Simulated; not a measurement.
# Ca2CoSi2O7: parallel and opposed starts

Does Ca2CoSi2O7 prefer parallel or opposed moments?

Calculated with an electronic-structure code; PBEsol with U = 3.5 eV on Co d; plane-wave spin-polarised DFT, collinear, default PAW files, self-consistent single point.

The experiments to compare with:

“Magnetic Structure and Dielectric State in the Multiferroic Ca2CoSi2O7” (2017, arxiv:1703.05476) reports for Ca2CoSi2O7, melilite (averaged tetragonal structure), by powder neutron diffraction (pulverized floating-zone crystal, 3.5 K): moment (ordered Co moment, collinear AFM with spins in the c-plane) 2.4 ± 0.2 μB [Model-dependent powder fit with isotropic form factor; single-crystal data in the same …].

This is a report of a sequence of runs, with most program output left out.

In doubt: warnings of the run leave room for a lower electronic state (step 2), so energies may not be the lowest and differences between runs may mislead.

### 1. Set-up

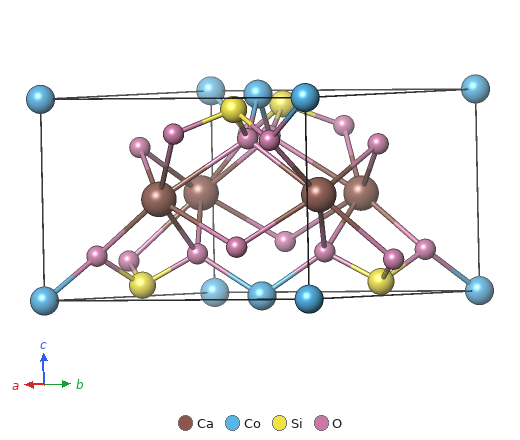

The cell as given, slightly off an axis (calcium brown, cobalt blue, silicon yellow, oxygen pink). Bonds to atoms that aren't drawn are left out. Some periodic images of atoms are drawn too.

### 2. Run 1 (ferro ++)

The first start has every moment pointing the same way.

input.yaml

```yaml
crystal:
  lattice:
    - [7.8444, 0.0, 0.0]
    - [0.0, 7.8444, 0.0]
    - [0.0, 0.0, 5.0265]
  atoms:
    - { symbol: Ca, position: [0.331, 0.169, 0.506] }
    - { symbol: Ca, position: [0.169, 0.669, 0.494] }
    - { symbol: Ca, position: [0.669, 0.831, 0.506] }
    - { symbol: Ca, position: [0.831, 0.331, 0.494] }
    - { symbol: Co, position: [0.0, 0.0, 0.0], spin: 3.0 }
    - { symbol: Co, position: [0.5, 0.5, 0.0], spin: 3.0 }
    - { symbol: Si, position: [0.1391, 0.3609, 0.9383] }
    - { symbol: Si, position: [0.3609, 0.8609, 0.0617] }
    - { symbol: Si, position: [0.8609, 0.6391, 0.9383] }
    - { symbol: Si, position: [0.6391, 0.1391, 0.0617] }
    - { symbol: O, position: [0.0, 0.5, 0.823] }
    - { symbol: O, position: [0.5, 0.0, 0.177] }
    - { symbol: O, position: [0.1399, 0.3601, 0.2554] }
    - { symbol: O, position: [0.3601, 0.8601, 0.7446] }
    - { symbol: O, position: [0.8601, 0.6399, 0.2554] }
    - { symbol: O, position: [0.6399, 0.1399, 0.7446] }
    - { symbol: O, position: [0.0795, 0.1896, 0.7864] }
    - { symbol: O, position: [0.1896, 0.9205, 0.2136] }
    - { symbol: O, position: [0.9205, 0.8104, 0.7864] }
    - { symbol: O, position: [0.8104, 0.0795, 0.2136] }
    - { symbol: O, position: [0.5795, 0.3104, 0.2136] }
    - { symbol: O, position: [0.6896, 0.5795, 0.7864] }
    - { symbol: O, position: [0.4205, 0.6896, 0.2136] }
    - { symbol: O, position: [0.3104, 0.4205, 0.7864] }
magnetization:
  spin_polarized: true
kpoints:
  mp_grid: { grid: [4, 4, 6] }
hamiltonian:
  xc: pbesol
  hubbard:
    sites: [{ species: Co, l: d, u_eff: 3.5 }]
    projectors: ortho-atomic
scf:
  occupations: { method: fermi_dirac, width: 0.02 }
checkpoint:
  write: ground.run
  compress: false
  write_wavefunctions: false
  write_every: 100000
```

Command:

```console
> dft run input.yaml --threads 32 --pin off --max-ram 92160MiB --backend cuda --events-out ev --progress --plain --runs-dir out --max-vram 78GiB
```

Elapsed: 8 s, on 1 × NVIDIA GB200 with 32 threads of Arm Neoverse V2, shared host; peak memory 3.7 GiB; 99 s of CPU time.

Site moment by atom:

| atom | site moment (μB) |
| --- | --- |
| Ca1 | 0.00 |
| Ca2 | 0.00 |
| Ca3 | 0.00 |
| Ca4 | 0.00 |
| Co5 | 2.43 |
| Co6 | 2.43 |
| Si7 | 0.00 |
| Si8 | 0.00 |
| Si9 | 0.00 |
| Si10 | 0.00 |
| O11 | 0.00 |
| O12 | 0.00 |
| O13 | 0.00 |
| O14 | 0.00 |
| O15 | 0.00 |
| O16 | 0.00 |
| O17 | 0.04 |
| O18 | 0.04 |
| O19 | 0.04 |
| O20 | 0.04 |
| O21 | 0.04 |
| O22 | 0.04 |
| O23 | 0.04 |
| O24 | 0.04 |

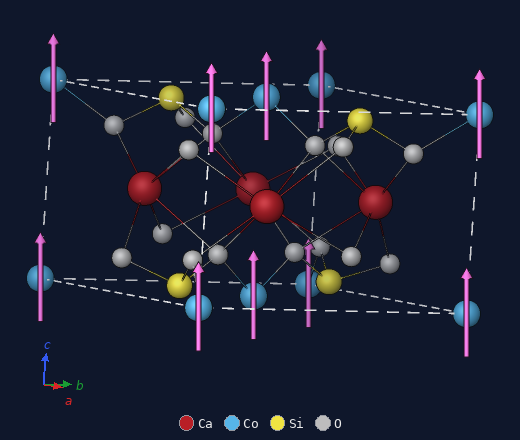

Site moment as arrows, the longest 2.43 μB. Up and down stand for the sign. Arrows give size and sign along the axis of quantisation, drawn up and down the page. Bonds to atoms that aren't drawn are left out. Some periodic images of atoms are drawn too.

The run ends ferromagnetic, with moments up to 2.43 μB.

### 3. Order 2, typed as antiferro +−

Now an order with opposed moments, at the same cutoff and smearing.

The shells start from the occupation matrices of the lowest run so far, in the hope that the orders share one orbital state.

Changes to input.yaml since step 2:

```diff
@@ -11,3 +11,3 @@
     - { symbol: Co, position: [0.0, 0.0, 0.0], spin: 3.0 }
-    - { symbol: Co, position: [0.5, 0.5, 0.0], spin: 3.0 }
+    - { symbol: Co, position: [0.5, 0.5, 0.0], spin: -3.0 }
     - { symbol: Si, position: [0.1391, 0.3609, 0.9383] }
@@ -37,3 +37,34 @@
   hubbard:
-    sites: [{ species: Co, l: d, u_eff: 3.5 }]
+    occupation_matrices:
+      a4_more:
+        matrix:
+          - [0.9978, 0.0, 0.0, 0.0, 0.0]
+          - [0.0, 0.9923, 0.0, 0.0, 0.0]
+          - [0.0, 0.0, 0.9923, 0.0, 0.0]
+          - [0.0, 0.0, 0.0, 0.9956, 0.0023]
+          - [0.0, 0.0, 0.0, 0.0023, 0.9955]
+      a4_less:
+        matrix:
+          - [0.9949, 0.0, 0.0, 0.0, 0.0]
+          - [0.0, 0.1102, 0.0, 0.0, 0.0]
+          - [0.0, 0.0, 0.1102, 0.0, 0.0]
+          - [0.0, 0.0, 0.0, 0.5746, 0.4317]
+          - [0.0, 0.0, 0.0, 0.4317, 0.5514]
+      a5_more:
+        matrix:
+          - [0.9978, 0.0, 0.0, 0.0, 0.0]
+          - [0.0, 0.9923, 0.0, 0.0, 0.0]
+          - [0.0, 0.0, 0.9923, 0.0, 0.0]
+          - [0.0, 0.0, 0.0, 0.9956, -0.0023]
+          - [0.0, 0.0, 0.0, -0.0023, 0.9955]
+      a5_less:
+        matrix:
+          - [0.9949, 0.0, 0.0, 0.0, 0.0]
+          - [0.0, 0.1102, 0.0, 0.0, 0.0]
+          - [0.0, 0.0, 0.1102, 0.0, 0.0]
+          - [0.0, 0.0, 0.0, 0.5746, -0.4317]
+          - [0.0, 0.0, 0.0, -0.4317, 0.5514]
+    sites:
+      - { site: 4, l: d, u_eff: 3.5, starting_ns: [{ spin: up, occupation_matrix: a4_more }, { spin: down, occupation_matrix: a4_less }] }
+      - { site: 5, l: d, u_eff: 3.5, starting_ns: [{ spin: up, occupation_matrix: a5_less }, { spin: down, occupation_matrix: a5_more }] }
     projectors: ortho-atomic
@@ -41,2 +72,3 @@
   occupations: { method: fermi_dirac, width: 0.02 }
+  lower_state_search: "off"
 checkpoint:
```

It took 2.8 s on 1 × NVIDIA GB200 with 32 threads; peak memory 1.3 GiB; 20 s of CPU time.

Site moment by atom:

| atom | site moment (μB) |
| --- | --- |
| Ca1 | 0.00 |
| Ca2 | 0.00 |
| Ca3 | 0.00 |
| Ca4 | 0.00 |
| Co5 | 2.43 |
| Co6 | -2.43 |
| Si7 | 0.00 |
| Si8 | 0.00 |
| Si9 | 0.00 |
| Si10 | 0.00 |
| O11 | 0.00 |
| O12 | 0.00 |
| O13 | 0.00 |
| O14 | 0.00 |
| O15 | 0.00 |
| O16 | 0.00 |
| O17 | 0.04 |
| O18 | 0.04 |
| O19 | 0.04 |
| O20 | 0.04 |
| O21 | -0.04 |
| O22 | -0.04 |
| O23 | -0.04 |
| O24 | -0.04 |

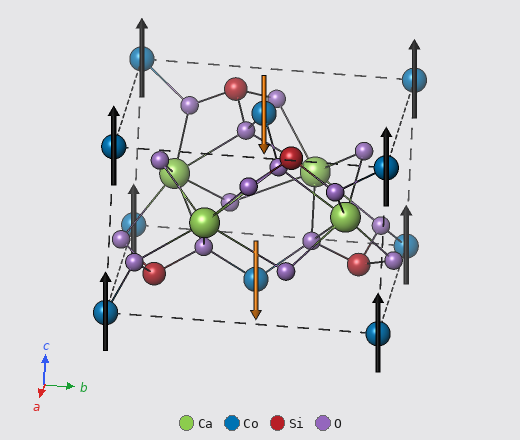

Site moment as arrows, the longest 2.43 μB. Up and down stand for the sign. Arrows give size and sign along the axis of quantisation, drawn up and down the page. The two directions have two colours. Bonds to atoms that aren't drawn are left out. Some periodic images of atoms are drawn too.

The run ends antiferromagnetic, with moments up to 2.43 μB, 0.411 meV an atom below the first run in free energy.

### 4. Order 3, typed as ferro ++

The density is converged from the given moments; the state reached depends on that start.

An open shell under U can end in several orbital states, so this order is run again from the occupation matrices of the lowest run so far.

input.yaml

```yaml
crystal:
  lattice:
    - [7.8444, 0.0, 0.0]
    - [0.0, 7.8444, 0.0]
    - [0.0, 0.0, 5.0265]
  atoms:
    - { symbol: Ca, position: [0.331, 0.169, 0.506] }
    - { symbol: Ca, position: [0.169, 0.669, 0.494] }
    - { symbol: Ca, position: [0.669, 0.831, 0.506] }
    - { symbol: Ca, position: [0.831, 0.331, 0.494] }
    - { symbol: Co, position: [0.0, 0.0, 0.0], spin: 3.0 }
    - { symbol: Co, position: [0.5, 0.5, 0.0], spin: 3.0 }
    - { symbol: Si, position: [0.1391, 0.3609, 0.9383] }
    - { symbol: Si, position: [0.3609, 0.8609, 0.0617] }
    - { symbol: Si, position: [0.8609, 0.6391, 0.9383] }
    - { symbol: Si, position: [0.6391, 0.1391, 0.0617] }
    - { symbol: O, position: [0.0, 0.5, 0.823] }
    - { symbol: O, position: [0.5, 0.0, 0.177] }
    - { symbol: O, position: [0.1399, 0.3601, 0.2554] }
    - { symbol: O, position: [0.3601, 0.8601, 0.7446] }
    - { symbol: O, position: [0.8601, 0.6399, 0.2554] }
    - { symbol: O, position: [0.6399, 0.1399, 0.7446] }
    - { symbol: O, position: [0.0795, 0.1896, 0.7864] }
    - { symbol: O, position: [0.1896, 0.9205, 0.2136] }
    - { symbol: O, position: [0.9205, 0.8104, 0.7864] }
    - { symbol: O, position: [0.8104, 0.0795, 0.2136] }
    - { symbol: O, position: [0.5795, 0.3104, 0.2136] }
    - { symbol: O, position: [0.6896, 0.5795, 0.7864] }
    - { symbol: O, position: [0.4205, 0.6896, 0.2136] }
    - { symbol: O, position: [0.3104, 0.4205, 0.7864] }
magnetization:
  spin_polarized: true
kpoints:
  mp_grid: { grid: [4, 4, 6] }
hamiltonian:
  xc: pbesol
  hubbard:
    occupation_matrices:
      a4_more:
        matrix:
          - [0.9978, 0.0, 0.0, 0.0, 0.0]
          - [0.0, 0.9921, 0.0, 0.0, 0.0]
          - [0.0, 0.0, 0.9921, 0.0, 0.0]
          - [0.0, 0.0, 0.0, 0.9955, 0.0023]
          - [0.0, 0.0, 0.0, 0.0023, 0.9954]
      a4_less:
        matrix:
          - [0.995, 0.0, 0.0, 0.0, 0.0]
          - [0.0, 0.1112, 0.0, 0.0, 0.0]
          - [0.0, 0.0, 0.1112, 0.0, 0.0]
          - [0.0, 0.0, 0.0, 0.5737, 0.4315]
          - [0.0, 0.0, 0.0, 0.4315, 0.5528]
      a5_more:
        matrix:
          - [0.9978, 0.0, 0.0, 0.0, 0.0]
          - [0.0, 0.9921, 0.0, 0.0, 0.0]
          - [0.0, 0.0, 0.9921, 0.0, 0.0]
          - [0.0, 0.0, 0.0, 0.9955, -0.0023]
          - [0.0, 0.0, 0.0, -0.0023, 0.9954]
      a5_less:
        matrix:
          - [0.995, 0.0, 0.0, 0.0, 0.0]
          - [0.0, 0.1112, 0.0, 0.0, 0.0]
          - [0.0, 0.0, 0.1112, 0.0, 0.0]
          - [0.0, 0.0, 0.0, 0.5737, -0.4315]
          - [0.0, 0.0, 0.0, -0.4315, 0.5528]
    sites:
      - { site: 4, l: d, u_eff: 3.5, starting_ns: [{ spin: up, occupation_matrix: a4_more }, { spin: down, occupation_matrix: a4_less }] }
      - { site: 5, l: d, u_eff: 3.5, starting_ns: [{ spin: up, occupation_matrix: a5_more }, { spin: down, occupation_matrix: a5_less }] }
    projectors: ortho-atomic
scf:
  occupations: { method: fermi_dirac, width: 0.02 }
  lower_state_search: "off"
checkpoint:
  write: ground.run
  compress: false
  write_wavefunctions: false
  write_every: 100000
```

The job ended after 2.8 s (1 × NVIDIA GB200 with 32 threads; peak memory 1.3 GiB; 18 s of CPU time).

Site moment by atom:

(Unchanged from step 2.)

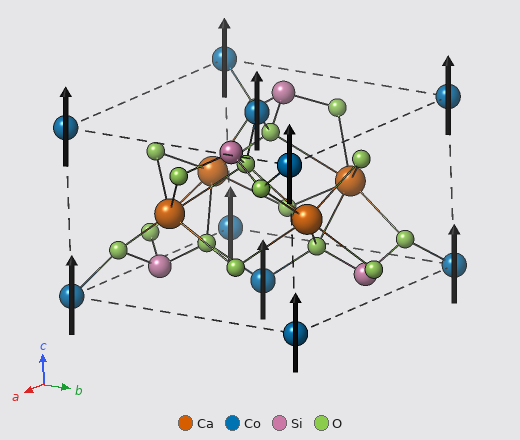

Site moment as arrows, the longest 2.43 μB. Up and down stand for the sign. Arrows give size and sign along the axis of quantisation, drawn up and down the page. Bonds to atoms that aren't drawn are left out. Some periodic images of atoms are drawn too.

The run ends ferromagnetic, with moments up to 2.43 μB.

It ends on the same state as the earlier run of this order.

### 5. Ranking

Lowest of the starts tried; no proof of the ground state. The states reached:

| typed order | final state | order kept | energy over the lowest (meV an atom) | energy (meV a magnetic atom) | largest moment (μB) | net moment (μB a cell) | atoms |
| --- | --- | --- | --- | --- | --- | --- | --- |
| antiferro +- | antiferromagnetic | yes | 0 | 0 | 2.431 | 0 | 24 |
| ferro ++ | ferromagnetic | yes | 0.411 | 4.928 | 2.435 | 6 | 24 |

### 6. What came out

```json
{
  "lowest state found": "antiferromagnetic (typed antiferro +−)",
  "largest site moment in that state": "2.43 μB",
  "net moment a cell in that state": "0 μB",
  "next state": "ferromagnetic, 4.93 meV a magnetic atom higher"
}
```

**Reading.** Of the runs that finished, the antiferromagnetic state from the start «antiferro +−» lies lowest, with moments up to 2.43 μB, 4.9 meV a magnetic atom below the next, a ferromagnetic state. The moments on Co change by no more than 1 % between the orders, so they keep their size.

**Limits.** Only 2 distinct end states were reached, which is no proof of the ground state: further patterns and wavevectors are not in the ranking. Computed site moments are spin alone, inside a sphere; measured ones hold the orbital part as well. The cell is a database entry; whether it is the phase that this substance takes at low temperature was not checked, so the results belong to this structure alone. The program's own search for lower states was off in the run that this rests on.

Calculation against experiment:

| quantity | measured | PBEsol with U = 3.5 eV on Co d |
| --- | --- | --- |
| moment (Co) (μB) | 2.4 | 2.43 (+1.3 %) |

Measured values from arxiv:1703.05476 (2017).

Verdict: The moment is off by +1.3 %. No cell relaxation is part of this session.

[Logs and program files are shortened in this print: banners, set-up blocks, solver, clock and traceback lines can be left out without a mark of their own.]

[Logs are printed without paths, hosts, clocks, repeated set-up lines and the standing remarks that a program may print on its own settings, such as how far it seeks lower states.]

[Hosts, paths, dates, database ids (printed as entryN), source tags and the programs' standing remarks are cut or masked in the printed files.]

[Where a cell is said to come from a database of computed structures, the database is the Materials Project.]
